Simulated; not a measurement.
# How KTaO₃ refracts light

KTaO₃, cubic, space group Pm3̄m (No. 221); a = 3.988 Å. The run used PBE, for independent particles, on a mesh of 6 × 6 × 6 k-points, with Gaussian lines of 0.17 eV full width. The curves follow from the dielectric function.

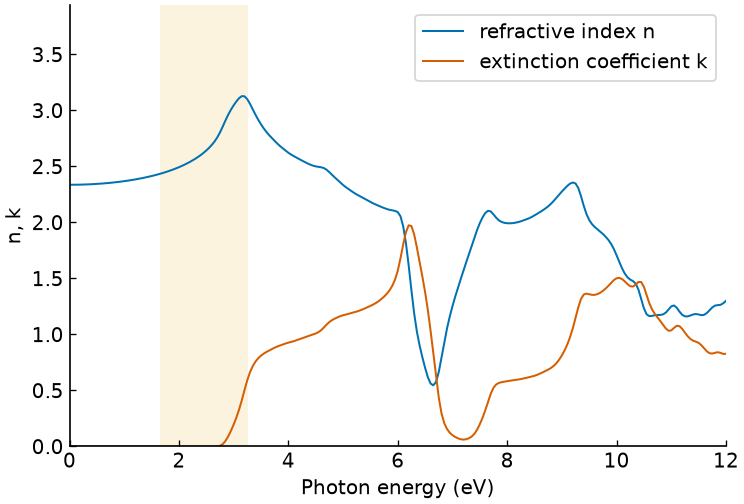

Far below the gap n is 2.34, and at 2 eV it has grown to 2.49. The smallest vertical gap on the mesh is 2.83 eV. n is largest at 3.1 eV, with 3.13. k, which sets how fast the wave dies away, is largest at 6.2 eV (1.97). Visible light is shaded.

Small bumps, above all near the onset, can be left over from the k-mesh. The attraction between electron and hole is left out; it would move strength to lower energies. Local fields are left out too. The smallest gap of all, 2.22 eV on the mesh, is indirect; the weak absorption that sets in there needs phonons and is missing here. PBE as a rule gives too small gaps, so direct absorption probably starts at a higher energy in the real crystal. Spin–orbit coupling, sizeable for Ta, isn't included.

Unless a measurement is named, the values are calculated.

Measured cost: 8.2 s on 4 threads of Intel Xeon Platinum 8488C (Sapphire Rapids), shared host (SCF and optical response, PBE, KTaO3, 5 atoms, k-mesh 6×6×6, cutoff 420 eV, dense mesh 6×6×6).
